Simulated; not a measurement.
# Pt: biaxial against axial strain

Aim: for Pt, map the energy over biaxial and axial strain.

Computed with an electronic-structure code (DFT PBEsol, scalar-relativistic, plane waves, PAW, unless a step's input says otherwise).

### Step 1. The system as given

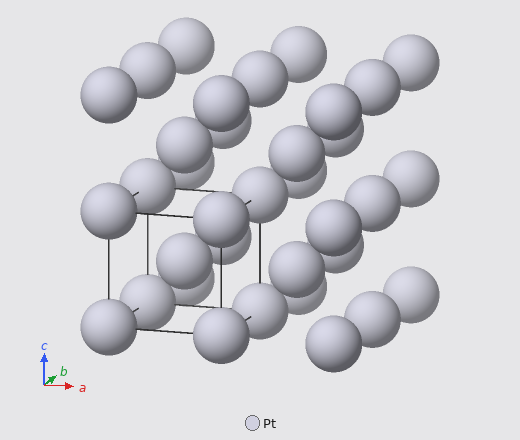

Start, viewed slightly off an axis; platinum light grey. 2×2×2 cells are drawn. Atoms on the faces are drawn again on the opposite ones. The cell drawn here is the conventional one.

As a file:

```xyz
1
Lattice="-1.5842 1.5842 1.5842 1.5842 -1.5842 1.5842 1.5842 1.5842 -1.5842" Properties=species:S:1:pos:R:3 pbc="T T T"
Pt    0.0000    0.0000    0.0000
```

It goes back to an entry of the Materials Project, which need not be the stable form.

No relaxation comes first: the listed cell is the starting point.

### Step 2. Zero of energy

Reference values: F = -12383.6869 eV; pressure -10.93 GPa; largest force 0.000 eV/Å; gap on the mesh none (metal). It was computed beforehand with the settings of the runs below.

### Step 3. Setting up biaxial against axial strain

The cell is strained by p along both x and y and by q along z, with fractional coordinates fixed.

### Step 4. Point p = -0.030, q = -0.030

input.yaml reads:

```yaml
crystal:
  lattice:
    - [-1.5366934, 1.5366934, 1.5366934]
    - [1.5366934, -1.5366934, 1.5366934]
    - [1.5366934, 1.5366934, -1.5366934]
  atoms:
    - { symbol: Pt, position: [0.0, 0.0, 0.0] }
basis:
  ecutwfc: 420
kpoints:
  mp_grid: { grid: [22, 22, 22] }
hamiltonian:
  xc: pbesol
scf:
  occupations: { method: gaussian, width: 0.15 }
output:
  forces: true
  stress: true
  eigenvalues: true
```

Run with:

```bash
$ dft run input.yaml --threads 1 --pin off --max-ram 2560MiB --backend cpu --events-out ev --progress --plain --runs-dir out
```

The program printed (excerpt; [...] marks lines left out):

```text
Warning: RAYON_NUM_THREADS=1 ignored (pool sized by the plan → 1); use --threads N
[...]
Pseudopotentials: kind: paw
Pseudopotential: Pt, paw, valence charge 18, recommended cutoff 420 eV (normal), Pt.paw
Functional definition: PBEsol
[...]
Crystal: 1 atoms, lattice volume = 14.515 Å³
Basis set: ecut = 420 eV, 321 PW (Γ), exchange–correlation on 36×36×36 points (8 copies of the dense FFT grid, shifted against one another)
Bands: 13, of which v1, the nominal top of the filled ones, is band 9 counted from 1 (8 counted from 0)
Symmetry: 48 space group operations
Space group: Im-3m (ITA 229), of the structure as read, at distance tolerance 2.4e-5 Å
k-points: 328 of 10648
[...]
SCF converged after 6 iterations
Free energy (F): -12383.681534 eV
[...]
E sigma→0 (E₀):  -12383.675760 eV
Entropy (-TS):   -0.011549 eV (-11.549 meV/atom)
Fermi energy:    24.159616 eV
[...]
--- Forces (eV/Å), atoms counted from 1 ---
  atom   1  Pt    -0.00000000    -0.00000000     0.00000000
[...]
--- Stress (GPa, compression-positive) ---
       14.616815       0.000000       0.000000
       -0.000000      14.616815      -0.000000
        0.000000       0.000000      14.616815
  P = ⅓ Tr σ = 14.6168 GPa (146.168 kbar)
--- Band table (eV; the first three rows and the last of 328) ---
  k-point 0: bands = ["-74.1977", "-28.1222", "-28.1222", "-28.1222", "13.7146", "20.2048", "20.2048", "20.2048", "23.0510", "23.0510", "41.1555", "41.1555", "41.1555"]
[...]
```

It took 1.6 s on 1 thread of Intel Xeon 6975P-C (Granite Rapids), shared host; peak memory 0.38 GiB.

### Step 5. p = -0.030, q = 0.000

Edit input.yaml of step 4 so:

```diff
@@ -2,5 +2,5 @@
   lattice:
-    - [-1.5366934, 1.5366934, 1.5366934]
-    - [1.5366934, -1.5366934, 1.5366934]
-    - [1.5366934, 1.5366934, -1.5366934]
+    - [-1.5366934, 1.5366934, 1.58422]
+    - [1.5366934, -1.5366934, 1.58422]
+    - [1.5366934, 1.5366934, -1.58422]
   atoms:
```

Run with:

```bash
$ dft run input.yaml --threads 1 --pin off --max-ram 2560MiB --backend cpu --events-out ev --progress --plain --runs-dir out
```

The program printed (excerpt; [...] marks lines left out):

```text
[...]
SCF converged after 6 iterations
Free energy (F): -12383.711416 eV
[...]
E sigma→0 (E₀):  -12383.705393 eV
Entropy (-TS):   -0.012046 eV (-12.046 meV/atom)
Fermi energy:    23.218005 eV
[...]
--- Forces (eV/Å), atoms counted from 1 ---
  atom   1  Pt     0.00000000     0.00000000    -0.00000000
[...]
--- Stress (GPa, compression-positive) ---
        3.528153       0.000000      -0.000000
        0.000000       3.528153       0.000000
        0.000000       0.000000       6.843861
  P = ⅓ Tr σ = 4.6334 GPa (46.334 kbar)
--- Band table (eV; the first three rows and the last of 834) ---
  k-point 0: bands = ["-75.0552", "-29.0024", "-29.0024", "-28.9938", "13.0927", "19.3504", "19.3504", "19.6250", "21.9686", "22.3237", "39.8434", "40.4330", "40.4330"]
[...]
```

It took 4 s on 1 thread of Intel Xeon 6975P-C (Granite Rapids), shared host; peak memory 0.47 GiB.

### Step 6. At p = -0.030, q = 0.030

Edit input.yaml of step 5 so:

```diff
@@ -2,5 +2,5 @@
   lattice:
-    - [-1.5366934, 1.5366934, 1.58422]
-    - [1.5366934, -1.5366934, 1.58422]
-    - [1.5366934, 1.5366934, -1.58422]
+    - [-1.5366934, 1.5366934, 1.6317466]
+    - [1.5366934, -1.5366934, 1.6317466]
+    - [1.5366934, 1.5366934, -1.6317466]
   atoms:
```

Run with:

```bash
$ dft run input.yaml --threads 1 --pin off --max-ram 2560MiB --backend cpu --events-out ev --progress --plain --runs-dir out
```

The program printed (excerpt; [...] marks lines left out):

```text
[...]
SCF converged after 6 iterations
Free energy (F): -12383.720426 eV
[...]
E sigma→0 (E₀):  -12383.714331 eV
Entropy (-TS):   -0.012190 eV (-12.190 meV/atom)
Fermi energy:    22.338856 eV
[...]
--- Forces (eV/Å), atoms counted from 1 ---
  atom   1  Pt     0.00000000    -0.00000000    -0.00000000
[...]
--- Stress (GPa, compression-positive) ---
       -5.486957       0.000000       0.000000
        0.000000      -5.486957      -0.000000
        0.000000      -0.000000      -0.343146
  P = ⅓ Tr σ = -3.7724 GPa (-37.724 kbar)
--- Band table (eV; the first three rows and the last of 834) ---
  k-point 0: bands = ["-75.8661", "-29.8314", "-29.8314", "-29.8197", "12.5091", "18.5650", "18.5650", "19.0715", "20.9523", "21.5895", "38.6413", "39.7469", "39.7469"]
[...]
```

Wall time 4.2 s (1 thread of Intel Xeon 6975P-C (Granite Rapids), shared host); peak memory 0.47 GiB.

### Step 7. At p = 0.000, q = -0.030

Edit input.yaml of step 6 so:

```diff
@@ -2,5 +2,5 @@
   lattice:
-    - [-1.5366934, 1.5366934, 1.6317466]
-    - [1.5366934, -1.5366934, 1.6317466]
-    - [1.5366934, 1.5366934, -1.6317466]
+    - [-1.58422, 1.58422, 1.5366934]
+    - [1.58422, -1.58422, 1.5366934]
+    - [1.58422, 1.58422, -1.5366934]
   atoms:
```

Run with:

```bash
$ dft run input.yaml --threads 1 --pin off --max-ram 2560MiB --backend cpu --events-out ev --progress --plain --runs-dir out
```

The program printed (excerpt; [...] marks lines left out):

```text
[...]
SCF converged after 6 iterations
Free energy (F): -12383.712435 eV
[...]
E sigma→0 (E₀):  -12383.706129 eV
Entropy (-TS):   -0.012612 eV (-12.612 meV/atom)
Fermi energy:    22.297977 eV
[...]
--- Forces (eV/Å), atoms counted from 1 ---
  atom   1  Pt    -0.00000000    -0.00000000    -0.00000000
[...]
--- Stress (GPa, compression-positive) ---
       -2.695287       0.000000       0.000000
        0.000000      -2.695287      -0.000000
        0.000000       0.000000      -6.083593
  P = ⅓ Tr σ = -3.8247 GPa (-38.247 kbar)
--- Band table (eV; the first three rows and the last of 834) ---
  k-point 0: bands = ["-75.8854", "-29.8558", "-29.8436", "-29.8436", "12.4924", "18.5114", "18.7836", "18.7836", "21.0994", "21.4605", "39.1246", "39.1246", "39.7337"]
[...]
```

Run time: 4.5 s. Hardware: 1 thread of Intel Xeon 6975P-C (Granite Rapids), shared host; peak memory 0.48 GiB.

### Step 8. p = 0.000, q = 0.030

Edit input.yaml of step 7 so:

```diff
@@ -2,5 +2,5 @@
   lattice:
-    - [-1.58422, 1.58422, 1.5366934]
-    - [1.58422, -1.58422, 1.5366934]
-    - [1.58422, 1.58422, -1.5366934]
+    - [-1.58422, 1.58422, 1.6317466]
+    - [1.58422, -1.58422, 1.6317466]
+    - [1.58422, 1.58422, -1.6317466]
   atoms:
```

Run with:

```bash
$ dft run input.yaml --threads 1 --pin off --max-ram 2560MiB --backend cpu --events-out ev --progress --plain --runs-dir out
```

The program printed (excerpt; [...] marks lines left out):

```text
[...]
SCF converged after 6 iterations
Free energy (F): -12383.647894 eV
[...]
E sigma→0 (E₀):  -12383.641058 eV
Entropy (-TS):   -0.013671 eV (-13.671 meV/atom)
Fermi energy:    20.568010 eV
[...]
--- Forces (eV/Å), atoms counted from 1 ---
  atom   1  Pt     0.00000000     0.00000000    -0.00000000
[...]
--- Stress (GPa, compression-positive) ---
      -17.634502       0.000000       0.000000
        0.000000     -17.634502       0.000000
        0.000000       0.000000     -15.203543
  P = ⅓ Tr σ = -16.8242 GPa (-168.242 kbar)
--- Band table (eV; the first three rows and the last of 834) ---
  k-point 0: bands = ["-77.4461", "-31.4420", "-31.4420", "-31.4348", "11.3691", "17.2005", "17.2005", "17.4324", "19.5001", "19.7942", "37.2368", "37.7716", "37.7716"]
[...]
```

Run time: 4.2 s. Hardware: 1 thread of Intel Xeon 6975P-C (Granite Rapids), shared host; peak memory 0.48 GiB.

### Step 9. Point p = 0.030, q = -0.030

Edit input.yaml of step 8 so:

```diff
@@ -2,5 +2,5 @@
   lattice:
-    - [-1.58422, 1.58422, 1.6317466]
-    - [1.58422, -1.58422, 1.6317466]
-    - [1.58422, 1.58422, -1.6317466]
+    - [-1.6317466, 1.6317466, 1.5366934]
+    - [1.6317466, -1.6317466, 1.5366934]
+    - [1.6317466, 1.6317466, -1.5366934]
   atoms:
```

Run with:

```bash
$ dft run input.yaml --threads 1 --pin off --max-ram 2560MiB --backend cpu --events-out ev --progress --plain --runs-dir out
```

The program printed (excerpt; [...] marks lines left out):

```text
[...]
SCF converged after 6 iterations
Free energy (F): -12383.658371 eV
[...]
E sigma→0 (E₀):  -12383.651380 eV
Entropy (-TS):   -0.013981 eV (-13.981 meV/atom)
Fermi energy:    20.605948 eV
[...]
--- Forces (eV/Å), atoms counted from 1 ---
  atom   1  Pt    -0.00000000     0.00000000     0.00000000
[...]
--- Stress (GPa, compression-positive) ---
      -14.942650       0.000000      -0.000000
        0.000000     -14.942650       0.000000
        0.000000       0.000000     -20.536713
  P = ⅓ Tr σ = -16.8073 GPa (-168.073 kbar)
--- Band table (eV; the first three rows and the last of 834) ---
  k-point 0: bands = ["-77.4320", "-31.4405", "-31.4160", "-31.4160", "11.3843", "16.9820", "17.4803", "17.4803", "19.3076", "19.9665", "37.2421", "37.2421", "38.4291"]
[...]
```

It took 4.5 s on 1 thread of Intel Xeon 6975P-C (Granite Rapids), shared host; peak memory 0.46 GiB.

### Step 10. p = 0.030, q = 0.000

Edit input.yaml of step 9 so:

```diff
@@ -2,5 +2,5 @@
   lattice:
-    - [-1.6317466, 1.6317466, 1.5366934]
-    - [1.6317466, -1.6317466, 1.5366934]
-    - [1.6317466, 1.6317466, -1.5366934]
+    - [-1.6317466, 1.6317466, 1.58422]
+    - [1.6317466, -1.6317466, 1.58422]
+    - [1.6317466, 1.6317466, -1.58422]
   atoms:
```

Run with:

```bash
$ dft run input.yaml --threads 1 --pin off --max-ram 2560MiB --backend cpu --events-out ev --progress --plain --runs-dir out
```

The program printed (excerpt; [...] marks lines left out):

```text
Warning: RAYON_NUM_THREADS=1 ignored (pool sized by the plan → 1); use --threads N
[...]
Pseudopotentials: kind: paw
Pseudopotential: Pt, paw, valence charge 18, recommended cutoff 420 eV (normal), Pt.paw
Functional definition: PBEsol
[...]
Crystal: 1 atoms, lattice volume = 16.873 Å³
Basis set: ecut = 420 eV, 321 PW (Γ), exchange–correlation on 40×40×40 points (8 copies of the dense FFT grid, shifted against one another)
[...]
--- Forces (eV/Å), atoms counted from 1 ---
  atom   1  Pt    -0.00000000     0.00000000    -0.00000000
[...]
--- Stress (GPa, compression-positive) ---
      -20.837059       0.000000      -0.000000
        0.000000     -20.837059       0.000000
        0.000000       0.000000     -23.388519
  P = ⅓ Tr σ = -21.6875 GPa (-216.875 kbar)
--- Band table (eV; the first three rows and the last of 834) ---
  k-point 0: bands = ["-78.1802", "-32.1941", "-32.1836", "-32.1836", "10.8436", "16.4564", "16.6862", "16.6862", "18.7276", "19.0270", "36.5806", "36.5806", "37.1366"]
[...]
```

It took 4.6 s on 1 thread of Intel Xeon 6975P-C (Granite Rapids), shared host; peak memory 0.49 GiB.

### Step 11. At p = 0.030, q = 0.030

Edit input.yaml of step 10 so:

```diff
@@ -2,5 +2,5 @@
   lattice:
-    - [-1.6317466, 1.6317466, 1.58422]
-    - [1.6317466, -1.6317466, 1.58422]
-    - [1.6317466, 1.6317466, -1.58422]
+    - [-1.6317466, 1.6317466, 1.6317466]
+    - [1.6317466, -1.6317466, 1.6317466]
+    - [1.6317466, 1.6317466, -1.6317466]
   atoms:
```

Run with:

```bash
$ dft run input.yaml --threads 1 --pin off --max-ram 2560MiB --backend cpu --events-out ev --progress --plain --runs-dir out
```

The program printed (excerpt; [...] marks lines left out):

```text
Warning: RAYON_NUM_THREADS=1 ignored (pool sized by the plan → 1); use --threads N
[...]
Pseudopotentials: kind: paw
Pseudopotential: Pt, paw, valence charge 18, recommended cutoff 420 eV (normal), Pt.paw
Functional definition: PBEsol
[...]
Crystal: 1 atoms, lattice volume = 17.379 Å³
Basis set: ecut = 420 eV, 321 PW (Γ), exchange–correlation on 40×40×40 points (8 copies of the dense FFT grid, shifted against one another)
[...]
--- Forces (eV/Å), atoms counted from 1 ---
  atom   1  Pt    -0.00000000     0.00000000     0.00000000
[...]
--- Stress (GPa, compression-positive) ---
      -25.638738      -0.000000       0.000000
       -0.000000     -25.638738      -0.000000
       -0.000000       0.000000     -25.638738
  P = ⅓ Tr σ = -25.6387 GPa (-256.387 kbar)
--- Band table (eV; the first three rows and the last of 328) ---
  k-point 0: bands = ["-78.8891", "-32.9087", "-32.9087", "-32.9087", "10.3358", "15.9554", "15.9554", "15.9554", "18.1398", "18.1398", "35.9510", "35.9510", "35.9510"]
[...]
```

Wall time 2.1 s (1 thread of Intel Xeon 6975P-C (Granite Rapids), shared host); peak memory 0.39 GiB.

### Step 12. p = -0.030, q = -0.015

Edit input.yaml of step 11 so:

```diff
@@ -2,5 +2,5 @@
   lattice:
-    - [-1.6317466, 1.6317466, 1.6317466]
-    - [1.6317466, -1.6317466, 1.6317466]
-    - [1.6317466, 1.6317466, -1.6317466]
+    - [-1.5366934, 1.5366934, 1.5604567]
+    - [1.5366934, -1.5366934, 1.5604567]
+    - [1.5366934, 1.5366934, -1.5604567]
   atoms:
```

Run with:

```bash
$ dft run input.yaml --threads 1 --pin off --max-ram 2560MiB --backend cpu --events-out ev --progress --plain --runs-dir out
```

The program printed (excerpt; [...] marks lines left out):

```text
[...]
SCF converged after 6 iterations
Free energy (F): -12383.699189 eV
[...]
E sigma→0 (E₀):  -12383.693247 eV
Entropy (-TS):   -0.011885 eV (-11.885 meV/atom)
Fermi energy:    23.680051 eV
[...]
--- Forces (eV/Å), atoms counted from 1 ---
  atom   1  Pt     0.00000000    -0.00000000    -0.00000000
[...]
--- Stress (GPa, compression-positive) ---
        8.801538       0.000000       0.000000
        0.000000       8.801538      -0.000000
        0.000000       0.000000      10.633003
  P = ⅓ Tr σ = 9.4120 GPa (94.120 kbar)
--- Band table (eV; the first three rows and the last of 834) ---
  k-point 0: bands = ["-74.6325", "-28.5689", "-28.5689", "-28.5639", "13.3987", "19.7684", "19.7684", "19.9114", "22.5013", "22.6886", "40.4849", "40.7893", "40.7893"]
[...]
```

Wall time 4.1 s (1 thread of Intel Xeon 6975P-C (Granite Rapids), shared host); peak memory 0.47 GiB.

### Step 13. Point p = -0.030, q = 0.015

input.yaml reads:

```yaml
crystal:
  lattice:
    - [-1.5366934, 1.5366934, 1.6079833]
    - [1.5366934, -1.5366934, 1.6079833]
    - [1.5366934, 1.5366934, -1.6079833]
  atoms:
    - { symbol: Pt, position: [0.0, 0.0, 0.0] }
basis:
  ecutwfc: 420
kpoints:
  mp_grid: { grid: [22, 22, 22] }
hamiltonian:
  xc: pbesol
scf:
  occupations: { method: gaussian, width: 0.15 }
output:
  forces: true
  stress: true
  eigenvalues: true
  write_density: true
  write_potential: true
  elf: true
  volumetric_format: npy
```

Run with:

```bash
$ dft run input.yaml --threads 1 --pin off --max-ram 2560MiB --backend cpu --events-out ev --progress --plain --runs-dir out
```

The program printed (excerpt; [...] marks lines left out):

```text
[...]
SCF converged after 6 iterations
Free energy (F): -12383.718436 eV
[...]
E sigma→0 (E₀):  -12383.712374 eV
Entropy (-TS):   -0.012123 eV (-12.123 meV/atom)
Fermi energy:    22.771328 eV
[...]
--- Forces (eV/Å), atoms counted from 1 ---
  atom   1  Pt     0.00000000     0.00000000     0.00000000
[...]
--- Stress (GPa, compression-positive) ---
       -1.229934       0.000000       0.000000
        0.000000      -1.229934       0.000000
        0.000000      -0.000000       3.199932
  P = ⅓ Tr σ = 0.2467 GPa (2.467 kbar)
--- Band table (eV; the first three rows and the last of 834) ---
  k-point 0: bands = ["-75.4665", "-29.4232", "-29.4232", "-29.4123", "12.7964", "18.9495", "18.9495", "19.3451", "21.4523", "21.9571", "39.2294", "40.0858", "40.0858"]
[...]
```

Run time: 7.2 s. Hardware: 1 thread of Intel Xeon 6975P-C (Granite Rapids), shared host; peak memory 0.47 GiB.

Axes a, b and c in the maps are those of this run's conventional cell (a, b, c = 3.073, 3.073, 3.216 Å).

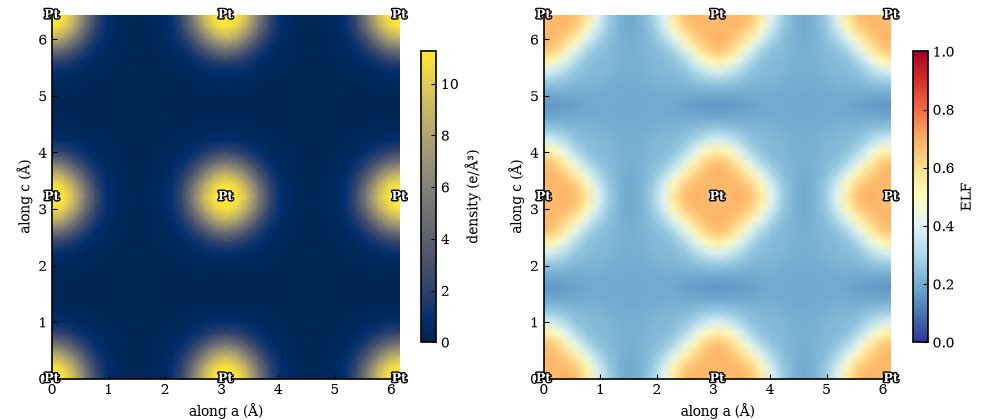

Density (left) and ELF (right) in a lattice plane of the grid's cell (edges 3.07 and 3.22 Å, at 0.000 of the third edge), which holds Pt. Only atoms in the plane are labelled. Both are smooth fields of the valence electrons: close to the nuclei they are not physical.

### Step 14. At p = -0.015, q = -0.030

input.yaml reads:

```yaml
crystal:
  lattice:
    - [-1.5604567, 1.5604567, 1.5366934]
    - [1.5604567, -1.5604567, 1.5366934]
    - [1.5604567, 1.5604567, -1.5366934]
  atoms:
    - { symbol: Pt, position: [0.0, 0.0, 0.0] }
basis:
  ecutwfc: 420
kpoints:
  mp_grid: { grid: [22, 22, 22] }
hamiltonian:
  xc: pbesol
scf:
  occupations: { method: gaussian, width: 0.15 }
output:
  forces: true
  stress: true
  eigenvalues: true
```

Run with:

```bash
$ dft run input.yaml --threads 1 --pin off --max-ram 2560MiB --backend cpu --events-out ev --progress --plain --runs-dir out
```

The program printed (excerpt; [...] marks lines left out):

```text
Warning: RAYON_NUM_THREADS=1 ignored (pool sized by the plan → 1); use --threads N
[...]
Pseudopotentials: kind: paw
Pseudopotential: Pt, paw, valence charge 18, recommended cutoff 420 eV (normal), Pt.paw
Functional definition: PBEsol
[...]
Crystal: 1 atoms, lattice volume = 14.968 Å³
Basis set: ecut = 420 eV, 321 PW (Γ), exchange–correlation on 36×36×36 points (8 copies of the dense FFT grid, shifted against one another)
[...]
--- Forces (eV/Å), atoms counted from 1 ---
  atom   1  Pt     0.00000000     0.00000000    -0.00000000
[...]
--- Stress (GPa, compression-positive) ---
        5.230805      -0.000000      -0.000000
       -0.000000       5.230805      -0.000000
        0.000000       0.000000       3.377538
  P = ⅓ Tr σ = 4.6130 GPa (46.130 kbar)
--- Band table (eV; the first three rows and the last of 834) ---
  k-point 0: bands = ["-75.0601", "-29.0087", "-29.0026", "-29.0026", "13.0883", "19.3361", "19.4784", "19.4784", "22.0544", "22.2434", "40.1198", "40.1198", "40.4290"]
[...]
```

It took 4.2 s on 1 thread of Intel Xeon 6975P-C (Granite Rapids), shared host; peak memory 0.47 GiB.

### Step 15. p = -0.015, q = 0.000

Edit input.yaml of step 14 so:

```diff
@@ -2,5 +2,5 @@
   lattice:
-    - [-1.5604567, 1.5604567, 1.5366934]
-    - [1.5604567, -1.5604567, 1.5366934]
-    - [1.5604567, 1.5604567, -1.5366934]
+    - [-1.5604567, 1.5604567, 1.58422]
+    - [1.5604567, -1.5604567, 1.58422]
+    - [1.5604567, 1.5604567, -1.58422]
   atoms:
```

Run with:

```bash
$ dft run input.yaml --threads 1 --pin off --max-ram 2560MiB --backend cpu --events-out ev --progress --plain --runs-dir out
```

The program printed (excerpt; [...] marks lines left out):

```text
[...]
SCF converged after 6 iterations
Free energy (F): -12383.709813 eV
[...]
E sigma→0 (E₀):  -12383.703462 eV
Entropy (-TS):   -0.012702 eV (-12.702 meV/atom)
Fermi energy:    22.287056 eV
[...]
--- Forces (eV/Å), atoms counted from 1 ---
  atom   1  Pt    -0.00000000    -0.00000000    -0.00000000
[...]
--- Stress (GPa, compression-positive) ---
       -4.368058       0.000000       0.000000
        0.000000      -4.368058      -0.000000
       -0.000000       0.000000      -2.783568
  P = ⅓ Tr σ = -3.8399 GPa (-38.399 kbar)
--- Band table (eV; the first three rows and the last of 834) ---
  k-point 0: bands = ["-75.8896", "-29.8538", "-29.8538", "-29.8491", "12.4882", "18.6387", "18.6387", "18.7700", "21.1975", "21.3678", "39.1215", "39.4114", "39.4114"]
[...]
```

Run time: 4.5 s. Hardware: 1 thread of Intel Xeon 6975P-C (Granite Rapids), shared host; peak memory 0.48 GiB.

(Part 1 of 2 ends here.)
